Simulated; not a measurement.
## YbBi2ClO4: which magnetic order is lowest

Aim: find out whether YbBi2ClO4 carries moments, and which collinear order costs least.

Calculated with an electronic-structure code; PBEsol with U = 6 eV on Yb f; plane-wave spin-polarised DFT, collinear, default PAW files, self-consistent single point.

## 1. Starting point

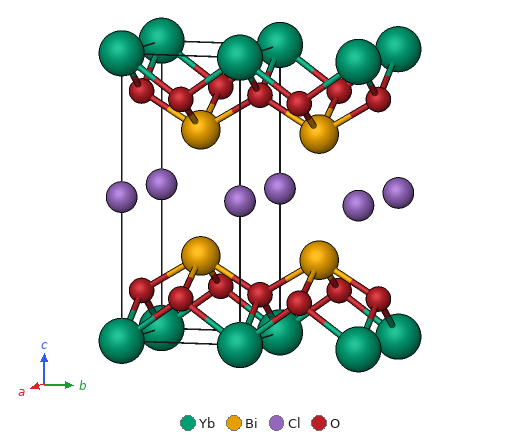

The cell as given, slightly off an axis (ytterbium teal, bismuth orange, chlorine purple, oxygen red). 1×2×1 cells are drawn. Some periodic images of atoms are drawn too.

## 2. Start 1: ferro +

The first start has every moment pointing the same way.

input.yaml

```yaml
crystal:
  lattice:
    - [3.8271, 0.0, 0.0]
    - [0.0, 3.8271, 0.0]
    - [0.0, 0.0, 8.856]
  atoms:
    - { symbol: Yb, position: [0.0, 0.0, 0.0], spin: 1.0 }
    - { symbol: Bi, position: [0.5, 0.5, 0.7194] }
    - { symbol: Bi, position: [0.5, 0.5, 0.2806] }
    - { symbol: Cl, position: [0.0, 0.0, 0.5] }
    - { symbol: O, position: [0.5, 0.0, 0.847] }
    - { symbol: O, position: [0.0, 0.5, 0.847] }
    - { symbol: O, position: [0.5, 0.0, 0.153] }
    - { symbol: O, position: [0.0, 0.5, 0.153] }
magnetization:
  spin_polarized: true
kpoints:
  mp_grid: { grid: [8, 8, 4] }
hamiltonian:
  xc: pbesol
  hubbard: { sites: [{ species: Yb, l: f, u_eff: 6.0 }] }
scf:
  occupations: { method: fermi_dirac, width: 0.1 }
checkpoint:
  write: ground.run
  compress: false
  write_wavefunctions: false
  write_every: 100000
```

Command:

```sh
$ dft run input.yaml --threads 8 --pin off --max-ram 15360MiB --backend cpu --events-out ev --progress --plain --runs-dir out
```

Numbers of over 12 decimals in the logs are rounded to 6 here.

The log of the run:

```text
Yb: projections on atomic orbitals take those of the free atom [Kr 4d10] 4f14 5s2 5p6 5d0 6s2, of charge +0.00 (hamiltonian.pseudopotentials.projection_atoms); the dataset's partial waves leave at most 1.5e-4 of an orbital's norm unspanned inside its sphere
Bi: projections on atomic orbitals take those of the free atom [Xe 4f14] 5d10 6s2 6p3, of charge +0.00 (hamiltonian.pseudopotentials.projection_atoms); the dataset's partial waves leave at most 4.7e-5 of an orbital's norm unspanned inside its sphere
Cl: projections on atomic orbitals take those of the free atom [Ne] 3s2 3p5, of charge +0.00 (hamiltonian.pseudopotentials.projection_atoms); the dataset's partial waves leave at most 2.1e-7 of an orbital's norm unspanned inside its sphere
O: projections on atomic orbitals take those of the free atom [He] 2s2 2p4, of charge +0.00 (hamiltonian.pseudopotentials.projection_atoms); the dataset's partial waves leave at most 1.9e-8 of an orbital's norm unspanned inside its sphere
Engine: dft, aarch64-unknown-linux-gnu
Pseudopotentials: kind: paw
Pseudopotential: Yb, paw, valence charge 24, recommended cutoff 420 eV (normal), Yb.paw
Pseudopotential: Bi, paw, valence charge 15, recommended cutoff 420 eV (normal), Bi.paw
Pseudopotential: Cl, paw, valence charge 7, recommended cutoff 420 eV (normal), Cl.paw
Pseudopotential: O, paw, valence charge 6, recommended cutoff 420 eV (normal), O.paw
Functional definition: PBEsol
  exchange = pbesol_x
  correlation = pbesol_c
Crystal: 8 atoms, lattice volume = 129.711 Å³
Basis set: ecut = 420 eV, 2541 PW (Γ)
Bands: 55, of which v1, the nominal top of the filled ones, is band 43 counted from 1 (42 counted from 0)
Symmetry: 16 space group operations
Space group: P4/mmm (ITA 123), of the structure as read, at distance tolerance 5.1e-5 Å
Magnetic group: BNS 123.339 (UNI 999), of the structure as read, at distance tolerance 5.1e-5 Å
k-points: 45 of 256
Non-local potential: Yb, projectors of the file, l = 0: 3, l = 1: 2, l = 2: 2, l = 3: 3
Non-local potential: Bi, projectors of the file, l = 0: 2, l = 1: 2, l = 2: 2, l = 3: 2
Non-local potential: Cl, projectors of the file, l = 0: 2, l = 1: 2, l = 2: 2
Non-local potential: O, projectors of the file, l = 0: 2, l = 1: 2, l = 2: 1
PAW form: soft (Blöchl's): semilocal exchange-correlation on the pseudo side does not see the compensation charge
PAW frozen core: Yb, regenerated for the run's functional, and the local potential with it (the file was generated under x = pbe(κ = 0.804, μ = 0.219515), c = pbe(β = 0.066725))
PAW frozen core: Bi, regenerated for the run's functional, and the local potential with it (the file was generated under x = pbe(κ = 0.804, μ = 0.219515), c = pbe(β = 0.066725))
PAW frozen core: Cl, regenerated for the run's functional, and the local potential with it (the file was generated under x = pbe(κ = 0.804, μ = 0.219515), c = pbe(β = 0.066725))
PAW frozen core: O, regenerated for the run's functional, and the local potential with it (the file was generated under x = pbe(κ = 0.804, μ = 0.219515), c = pbe(β = 0.066725))
PAW one-centre angular grid: Yb, 590 points (default); XC on 64 Gauss nodes
PAW one-centre angular grid: Bi, 590 points (default); XC on 64 Gauss nodes
PAW one-centre angular grid: Cl, 110 points (default); XC on 64 Gauss nodes
PAW one-centre angular grid: O, 110 points (default); XC on 64 Gauss nodes
Initial density: superposition of atomic densities (chi_scale 0.1, normalization cell, long waves kept whole (reshape's long-wave potential 1.58 eV rms))
Initial wavefunctions: pseudopotential atomic-orbital guess
Functional: x = pbesol(κ = 0.804, μ = 0.123457), c = pbesol(β = 0.046)
SCF iter   1: F=—  HF=-41474.967612 eV  |F-HF|=—  |Δ(HF+E_count)|=         —  Δρ=5.30e-2 (↑5.17e-2 ↓5.30e-2)  dr2=2.55e1  dr2_m=8.87e-4  M=1.000 μB ∫|m|=1.004 μB  β_m=0.30  ethr=3.10e-3  ⟨swp⟩=10.7  Hψ=24179  notcnv=0  defer=10
preconditioner: auto → Resta (q_TF=auto, 2.543 Å⁻¹)  ε∞=3.6  [insulator: Δε(μ)=1.026 eV  Ē_g=18.529 eV  σ=0.100 eV  W_gap=0.93  n_scr=38 (ndim 8)  ℏωp=29.7 eV  f_vac=0.000  D(μ)=0.01/eV (n_scr^D=0)  ε∞_Penn≈3.6]
spin=Collinear: Resta preconditioning applied to the charge; magnetization (m = ρ↑ − ρ↓) channel mixes plain (no charge-response kernel on spin).
SCF iter   2: F=—  HF=-41471.021167 eV  |F-HF|=—  |Δ(HF+E_count)|=    3.95e0  Δρ=2.70e-2 (↑2.60e-2 ↓2.70e-2)  dr2=7.90e0  dr2_m=1.08e-3  M=1.000 μB ∫|m|=1.002 μB  β_m=0.40  ethr=3.10e-3  ⟨swp⟩=3.9  Hψ=11932  notcnv=0  defer=3
preconditioner: auto → Kerker (q_TF=auto, 2.543 Å⁻¹)  [metal: Δε(μ)=0.162 eV  Ē_g=17.205 eV  σ=0.100 eV  W_gap=0.38  n_scr=38 (ndim 8)  ℏωp=29.7 eV  f_vac=0.000  D(μ)=0.37/eV (n_scr^D=2)]
spin=Collinear: Kerker preconditioning applied to the charge; magnetization (m = ρ↑ − ρ↓) channel mixes plain (no charge-response kernel on spin).
SCF iter   3: F=—  HF=-41469.617977 eV  |F-HF|=—  |Δ(HF+E_count)|=    1.40e0  Δρ=1.52e-2 (↑1.46e-2 ↓1.52e-2)  dr2=2.43e0  dr2_m=2.35e-4  M=1.000 μB ∫|m|=1.009 μB  β_m=0.42  ethr=3.10e-3  ⟨swp⟩=5.2  Hψ=11699  notcnv=0  defer=1
SCF iter   4: F=—  HF=-41469.027164 eV  |F-HF|=—  |Δ(HF+E_count)|=   5.91e-1  Δρ=6.28e-3 (↑6.28e-3 ↓6.26e-3)  dr2=1.47e-1  dr2_m=1.25e-5  M=1.000 μB ∫|m|=1.010 μB  β_m=0.71  ethr=2.86e-3  ⟨swp⟩=6.3  Hψ=13474  notcnv=0  defer=9
SCF iter   5: F=—  HF=-41469.035614 eV  |F-HF|=—  |Δ(HF+E_count)|=   8.45e-3  Δρ=2.59e-3 (↑2.42e-3 ↓2.59e-3)  dr2=2.95e-2  dr2_m=4.01e-5  M=1.000 μB ∫|m|=1.001 μB  β_m=0.79  ethr=1.73e-4  ⟨swp⟩=4.0  Hψ=13098  notcnv=0  defer=7
SCF iter   6: F=—  HF=-41469.027036 eV  |F-HF|=—  |Δ(HF+E_count)|=   8.58e-3  Δρ=8.81e-4 (↑6.30e-4 ↓8.81e-4)  dr2=3.45e-3  dr2_m=3.45e-5  M=1.000 μB ∫|m|=1.000 μB  β_m=0.89  ethr=3.47e-5  ⟨swp⟩=2.0  Hψ=8877  notcnv=0
SCF iter   7: F=—  HF=-41469.029571 eV  |F-HF|=—  |Δ(HF+E_count)|=   2.53e-3  Δρ=3.67e-4 (↑3.52e-4 ↓3.67e-4)  dr2=9.39e-4  dr2_m=3.24e-5  M=1.000 μB ∫|m|=1.000 μB  β_m=0.95  ethr=4.06e-6  ⟨swp⟩=2.1  Hψ=8716  notcnv=0
SCF iter   8: F=—  HF=-41469.029740 eV  |F-HF|=—  |Δ(HF+E_count)|=   1.69e-4  Δρ=2.31e-4 (↑1.90e-4 ↓2.31e-4)  dr2=1.97e-4  dr2_m=6.66e-6  M=1.000 μB ∫|m|=1.000 μB  β_m=0.89  ethr=1.11e-6  ⟨swp⟩=2.1  Hψ=8836  notcnv=0
Initial density: handed on by an earlier stage of this run
SCF iter   1: F=—  HF=-41469.177181 eV  |F-HF|=—  |Δ(HF+E_count)|=         —  Δρ=9.97e-3 (↑2.25e-4 ↓9.97e-3)  dr2=3.13e-2  dr2_m=2.96e-2  M=1.000 μB ∫|m|=1.018 μB  ethr=1.18e-6  ⟨swp⟩=10.3  Hψ=33732  notcnv=0  defer=69
iteration 1: the SCF starts in the orbital order of the open f shells that the search before it chose, by its bands or by converging an SCF in each of two, with that order's moments; no other order was found more than 0.2 meV higher (one found slightly lower counts as degenerate)
preconditioner: auto → Resta (q_TF=auto, 2.543 Å⁻¹)  ε∞=3.9  [insulator: Δε(μ)=1.237 eV  Ē_g=17.463 eV  σ=0.100 eV  W_gap=1.00  n_scr=38 (ndim 8)  ℏωp=29.7 eV  f_vac=0.017  D(μ)=0.00/eV (n_scr^D=0)  ε∞_Penn≈3.9]
spin=Collinear: Resta preconditioning applied to the charge; magnetization (m = ρ↑ − ρ↓) channel mixes plain (no charge-response kernel on spin).
SCF iter   2: F=—  HF=-41469.210390 eV  |F-HF|=—  |Δ(HF+E_count)|=   3.32e-2  Δρ=4.34e-3 (↑3.08e-3 ↓4.34e-3)  dr2=7.78e-2  dr2_m=7.37e-4  M=1.000 μB ∫|m|=1.024 μB  β_m=0.30  ethr=1.18e-6  ⟨swp⟩=5.1  Hψ=17144  notcnv=0
SCF iter   3: F=—  HF=-41469.183935 eV  |F-HF|=—  |Δ(HF+E_count)|=   2.65e-2  Δρ=7.22e-4 (↑7.22e-4 ↓6.73e-4)  dr2=7.80e-3  dr2_m=1.17e-5  M=1.000 μB ∫|m|=1.023 μB  β_m=0.31  ethr=1.18e-6  ⟨swp⟩=3.3  Hψ=12555  notcnv=0  defer=117
SCF iter   4: F=—  HF=-41469.182171 eV  |F-HF|=—  |Δ(HF+E_count)|=   1.76e-3  Δρ=4.28e-4 (↑4.28e-4 ↓3.48e-4)  dr2=2.93e-3  dr2_m=7.46e-6  M=1.000 μB ∫|m|=1.023 μB  β_m=0.46  ethr=1.18e-6  ⟨swp⟩=2.0  Hψ=7202  notcnv=0  defer=118
SCF iter   5: F=—  HF=-41469.181231 eV  |F-HF|=—  |Δ(HF+E_count)|=   9.40e-4  Δρ=2.13e-4 (↑1.25e-4 ↓2.13e-4)  dr2=6.56e-5  dr2_m=1.44e-5  M=1.000 μB ∫|m|=1.023 μB  β_m=0.55  ethr=1.18e-6  ⟨swp⟩=2.0  Hψ=8420  notcnv=0  defer=118
SCF iter   6: F=—  HF=-41469.181263 eV  |F-HF|=—  |Δ(HF+E_count)|=   3.21e-5  Δρ=1.44e-4 (↑5.41e-5 ↓1.44e-4)  dr2=1.95e-5  dr2_m=5.95e-6  M=1.000 μB ∫|m|=1.024 μB  β_m=0.77  ethr=7.72e-8  ⟨swp⟩=2.0  Hψ=8157  notcnv=0  defer=124
SCF iter   7: F=—  HF=-41469.181287 eV  |F-HF|=—  |Δ(HF+E_count)|=   2.38e-5  Δρ=2.65e-5 (↑1.70e-5 ↓2.65e-5)  dr2=2.35e-6  dr2_m=1.96e-7  M=1.000 μB ∫|m|=1.024 μB  β_m=0.79  ethr=2.30e-8  ⟨swp⟩=2.0  Hψ=8380  notcnv=0  defer=124
SCF iter   8: F=—  HF=-41469.181286 eV  |F-HF|=—  |Δ(HF+E_count)|=   4.25e-7  Δρ=5.12e-6 (↑5.12e-6 ↓4.34e-6)  dr2=7.80e-8  dr2_m=9.46e-9  M=1.000 μB ∫|m|=1.024 μB  β_m=0.88  ethr=1.18e-10  ⟨swp⟩=9.0  Hψ=27057  notcnv=0
SCF iter   9: F=-41469.181287 eV  HF=-41469.181287 eV  |F-HF|=2.69e-9  |Δ(HF+E_count)|=   1.04e-7  Δρ=1.86e-6 (↑1.86e-6 ↓1.52e-6)  dr2=1.07e-8  dr2_m=1.61e-9  M=1.000 μB ∫|m|=1.024 μB  ethr=9.17e-11  ⟨swp⟩=3.0  Hψ=12535  notcnv=0
SCF 1 converged in 9 iterations: F = -41469.181287 eV  dr2 = 1.07e-8
  greatest PAW one-centre occupation: 0.998 electrons in one spin orbital (limit 2), on the Yb atom at site 0 (counted from 0), in its partial waves of l = 0
SCF converged after 17 iterations (8 of them in the search for the orbital order of the open f shells)
Magnetization: 0.9999 μB (42.9999 up, 42.0001 down)
Absolute magnetization: 1.0226 μB (∫|ρ↑−ρ↓|, with the PAW one-centre terms)
Spin contamination: 0.0004 ħ² per cell (⟨S²⟩ above its minimum at these occupations)
Per-site moments (μB) at R_I (Å): [(0.949605, 0.967188), (8.305558311913587e-5, 0.916700), (8.305558311897858e-5, 0.916700), (0.00124869, 1.374227), (0.011338, 0.916700), (0.011338, 0.916700), (0.011338, 0.916700), (0.011338, 0.916700)]
Free energy (F): -41469.181287 eV
Harris-Foulkes:  -41469.181287 eV  (|F-HF|=2.69e-9)
Internal energy: -41469.181027 eV  (E = F + TS)
E sigma→0 (E₀):  -41469.181157 eV
Entropy (-TS):   -0.000259 eV (-0.032 meV/atom)
Fermi energy:    10.425602 eV
--- Per-component energies (eV) ---
  E_band       = -183.513841
  E_kinetic    = 1836.838664
  E_local      = -12880.117648  (includes V_loc(G=0)·N_el)
  E_nonlocal   = 1859.076794
  E_hartree    = 5298.519528
  E_xc         = -870.742175
  E_vxc        = -1000.357148  (∫ρ·V_xc dr)
  E_hubbard    = 0.267593  (on-site DFT+U / exact-exchange correction)
  E_vhub       = -38.587522  (the Hubbard potential's part of the band-sum identity)
  E_paw        = -29479.906553  (= ΣΔE_a)
  E_vpaw       = -557.412557  (= ΣTr[D̂ρ^β])
  E_aug_tail   = 0.008931  (compensation charges beyond the density's cutoff)
  E_ewald      = -7234.654444
  E_core_change = 1.528282  (= ΣΔE_core)
  E_smearing   = -0.000259  (= −TS)
  E_closure    = -0.000000  (closes the sum)
  Σ components = -41469.181287   (vs F -41469.181287, Δ=0.00e0)
--- Band table (eV; the first three rows and the last of 90) ---
  k-point 0 ↑: bands = [... 39 lower, 8.9460, 9.0536, 9.0536, 9.5127, 11.0706, 13.8022, 15.2998, 15.2998, ... 8 higher]
  k-point 1 ↑: bands = [... 39 lower, 8.9420, 9.0539, 9.0539, 9.3056, 11.3249, 13.5141, 15.3303, 15.3303, ... 8 higher]
  k-point 2 ↑: bands = [... 39 lower, 8.9374, 9.0542, 9.0542, 9.1027, 11.6018, 13.1967, 15.3634, 15.3634, ... 8 higher]
  k-point 44 ↓: bands = [... 39 lower, 8.9530, 9.0974, 9.3262, 11.5299, 13.4484, 13.4484, 14.9287, 14.9287, ... 8 higher]
Occupation matrices written to <dir>
```

The job ended after 22 s (8 threads of Arm Neoverse V2, shared host; peak memory 0.96 GiB).

Site moment by atom:

```csv
atom,site moment (μB)
Yb1,0.950
Bi2,0.000
Bi3,0.000
Cl4,0.001
O5,0.011
O6,0.011
O7,0.011
O8,0.011
```

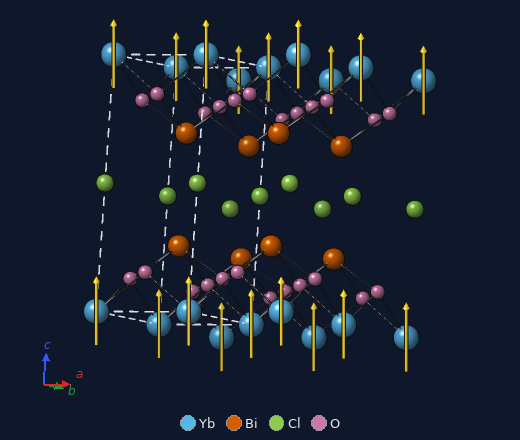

Site moment as arrows, the longest 0.950 μB. Up and down stand for the sign. Arrows give size and sign along the axis of quantisation, drawn up and down the page. 2×2×1 cells are drawn. Some periodic images of atoms are drawn too.

The run ends ferromagnetic, with moments up to 0.950 μB.

## 3. Run 2 (antiferro q=(0,1/2,0) +−)

Wavevectors q are in fractions of the reciprocal vectors of the first cell as typed.

Opposed moments come next; the k mesh has the same density, so that energies compare.

To compare like with like, the orbital state of the lowest run so far is carried over.

The cell is doubled to 16 atoms to hold this order.

input.yaml

```yaml
crystal:
  lattice:
    - [3.8271, 0.0, 0.0]
    - [0.0, 7.6542, 0.0]
    - [0.0, 0.0, 8.856]
  atoms:
    - { symbol: Yb, position: [0.0, 0.0, 0.0], spin: 1.0 }
    - { symbol: Yb, position: [0.0, 0.5, 0.0], spin: -1.0 }
    - { symbol: Bi, position: [0.5, 0.25, 0.7194] }
    - { symbol: Bi, position: [0.5, 0.75, 0.7194] }
    - { symbol: Bi, position: [0.5, 0.25, 0.2806] }
    - { symbol: Bi, position: [0.5, 0.75, 0.2806] }
    - { symbol: Cl, position: [0.0, 0.0, 0.5] }
    - { symbol: Cl, position: [0.0, 0.5, 0.5] }
    - { symbol: O, position: [0.5, 0.0, 0.847] }
    - { symbol: O, position: [0.5, 0.5, 0.847] }
    - { symbol: O, position: [0.0, 0.25, 0.847] }
    - { symbol: O, position: [0.0, 0.75, 0.847] }
    - { symbol: O, position: [0.5, 0.0, 0.153] }
    - { symbol: O, position: [0.5, 0.5, 0.153] }
    - { symbol: O, position: [0.0, 0.25, 0.153] }
    - { symbol: O, position: [0.0, 0.75, 0.153] }
magnetization:
  spin_polarized: true
kpoints:
  mp_grid: { grid: [8, 4, 4] }
hamiltonian:
  xc: pbesol
  hubbard:
    occupation_matrices:
      a0_more:
        matrix:
          - [0.9979, 0.0, 0.0, 0.0, 0.0, 0.0, 0.0]
          - [0.0, 0.9978, 0.0, 0.0, 0.0, 0.0, 0.0]
          - [0.0, 0.0, 0.9978, 0.0, 0.0, 0.0, 0.0]
          - [0.0, 0.0, 0.0, 0.9968, 0.0, 0.0, 0.0]
          - [0.0, 0.0, 0.0, 0.0, 0.9979, 0.0, 0.0]
          - [0.0, 0.0, 0.0, 0.0, 0.0, 0.9979, 0.0]
          - [0.0, 0.0, 0.0, 0.0, 0.0, 0.0, 0.9979]
      a0_less:
        matrix:
          - [0.998, 0.0, 0.0, 0.0, 0.0, 0.0, 0.0]
          - [0.0, 0.998, 0.0, 0.0, 0.0, 0.0, 0.0]
          - [0.0, 0.0, 0.998, 0.0, 0.0, 0.0, 0.0]
          - [0.0, 0.0, 0.0, 0.0673, 0.0, 0.0, 0.0]
          - [0.0, 0.0, 0.0, 0.0, 0.998, 0.0, 0.0]
          - [0.0, 0.0, 0.0, 0.0, 0.0, 0.998, 0.0]
          - [0.0, 0.0, 0.0, 0.0, 0.0, 0.0, 0.998]
    sites:
      - { site: 0, l: f, u_eff: 6.0, starting_ns: [{ spin: up, occupation_matrix: a0_more }, { spin: down, occupation_matrix: a0_less }] }
      - { site: 1, l: f, u_eff: 6.0, starting_ns: [{ spin: up, occupation_matrix: a0_less }, { spin: down, occupation_matrix: a0_more }] }
scf:
  occupations: { method: fermi_dirac, width: 0.1 }
  lower_state_search: "off"
checkpoint:
  write: ground.run
  compress: false
  write_wavefunctions: false
  write_every: 100000
```

The log of the run:

```text
[...]
Crystal: 16 atoms, lattice volume = 259.422 Å³
Basis set: ecut = 420 eV, 5085 PW (Γ)
Bands: 104, of which v1, the nominal top of the filled ones, is band 85 counted from 1 (84 counted from 0)
Symmetry: 8 space group operations
[...]
k-points: 45 of 128
[...]
Starting moments: Σ|m| = 2 μB on 2 of 16 sites
Starting magnetic order: antiferromagnet; a translation exchanges its spin sublattices: spin-degenerate at every k-point
[...]
SCF iter   1: F=—  HF=-82999.646411 eV  |F-HF|=—  |Δ(HF+E_count)|=         —  Δρ=5.06e-1 (↑5.06e-1 ↓5.06e-1)  dr2=3.70e3  dr2_m=8.86e0  M=0.000 μB ∫|m|=4.417 μB  β_m=1.00  ethr=3.10e-3  ⟨swp⟩=12.3  Hψ=24577  notcnv=0  defer=2
[...]
SCF iter  14: F=—  HF=-82935.535847 eV  |F-HF|=—  |Δ(HF+E_count)|=    1.40e0  Δρ=6.24e-2 (↑6.24e-2 ↓6.24e-2)  dr2=9.05e-1  dr2_m=8.92e0  M=0.000 μB ∫|m|=2.137 μB  β_m=0.30  ethr=1.55e-3  ⟨swp⟩=4.3  Hψ=8991  notcnv=0  defer=359
[...]
spin-set hold released at iteration 14 (site moments contracting): the magnetisation degrees of freedom join the quasi-Newton model from the next iteration; the mixer history was flushed
SCF iter  15: F=—  HF=-82936.982112 eV  |F-HF|=—  |Δ(HF+E_count)|=    1.45e0  Δρ=4.51e-2 (↑4.51e-2 ↓4.51e-2)  dr2=3.20e-1  dr2_m=4.72e0  M=0.000 μB ∫|m|=2.072 μB  β_m=0.65  ethr=5.32e-4  ⟨swp⟩=3.2  Hψ=10651  notcnv=0  defer=440
[...]
SCF iter  26: F=-82938.365022 eV  HF=-82938.365022 eV  |F-HF|=1.07e-8  |Δ(HF+E_count)|=   9.01e-8  Δρ=1.48e-6 (↑1.48e-6 ↓1.48e-6)  dr2=2.33e-8  dr2_m=6.31e-10  M=0.000 μB ∫|m|=2.000 μB  ethr=5.88e-11  ⟨swp⟩=16.8  Hψ=31828  notcnv=0
SCF 1 converged in 26 iterations: F = -82938.365022 eV  dr2 = 2.33e-8
[...]
SCF converged after 26 iterations
Magnetization: 0.0000 μB (85.0000 up, 85.0000 down)
Absolute magnetization: 1.9983 μB (∫|ρ↑−ρ↓|, with the PAW one-centre terms)
[...]
Per-site moments (μB) at R_I (Å): [(0.947668, 0.967188), (-0.947668, 0.967188), (-1.4299462497229638e-16, 0.916700), (1.3027801166628383e-16, 0.916700), (-1.1868878693599814e-16, 0.916700), (9.637787169009994e-17, 0.916700), (6.009532941951634e-5, 1.374227), (-6.009532941951832e-5, 1.374227), (0.00797627, 0.916700), (-0.00797627, 0.916700), (5.714407019332989e-17, 0.916700), (-8.803451787289052e-17, 0.916700), (0.00797627, 0.916700), (-0.00797627, 0.916700), (5.830569369202376e-17, 0.916700), (-9.489330813587396e-17, 0.916700)]
Free energy (F): -82938.365022 eV
[...]
Internal energy: -82938.364553 eV  (E = F + TS)
E sigma→0 (E₀):  -82938.364788 eV
Entropy (-TS):   -0.000469 eV (-0.029 meV/atom)
Fermi energy:    10.422502 eV
[...]
--- Specified on-site occupations, and those of the state reported ---
  electrons in the specified blocks: 26.0786 specified, 26.0853 found
  site 0 (l=f) ↓: largest change of an orbital's occupation 0.0018; electrons 6.0553 specified, 6.0586 found; spectral distance 0.0019
  site 1 (l=f) ↑: largest change of an orbital's occupation 0.0018; electrons 6.0553 specified, 6.0586 found; spectral distance 0.0019
[...]
Occupation matrices written to <dir>
```

Wall time 39 s (8 threads); peak memory 2.8 GiB.

Site moment by atom:

```csv
atom,site moment (μB)
Yb1,0.948
Yb2,-0.948
Bi3,0.000
Bi4,0.000
Bi5,0.000
Bi6,0.000
Cl7,0.000
Cl8,0.000
O9,0.008
O10,-0.008
O11,0.000
O12,0.000
O13,0.008
O14,-0.008
O15,0.000
O16,0.000
```

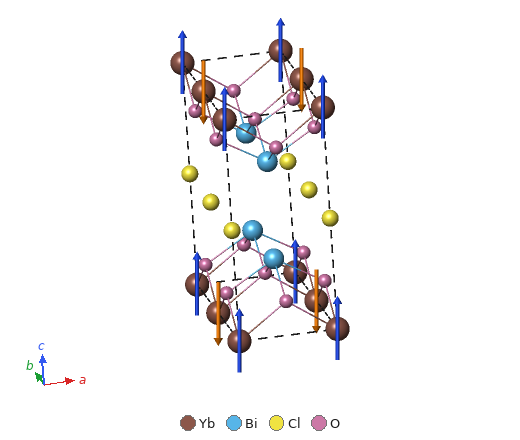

Site moment as arrows, the longest 0.948 μB. Up and down stand for the sign. Arrows give size and sign along the axis of quantisation, drawn up and down the page. The two directions have two colours. Some periodic images of atoms are drawn too.

The run ends antiferromagnetic, with moments up to 0.948 μB, 0.153 meV an atom below the first run in free energy.

[end of part 1 of 2]

[Logs and program files are shortened in this print: banners, set-up blocks, solver, clock and traceback lines can be left out without a mark of their own.]

[Logs are printed without paths, hosts, clocks, repeated set-up lines and the standing remarks that a program may print on its own settings, such as how far it seeks lower states.]

[Hosts, paths, dates, database ids (printed as entryN), source tags and the programs' standing remarks are cut or masked in the printed files.]

[Where a cell is said to come from a database of computed structures, the database is the Materials Project.]
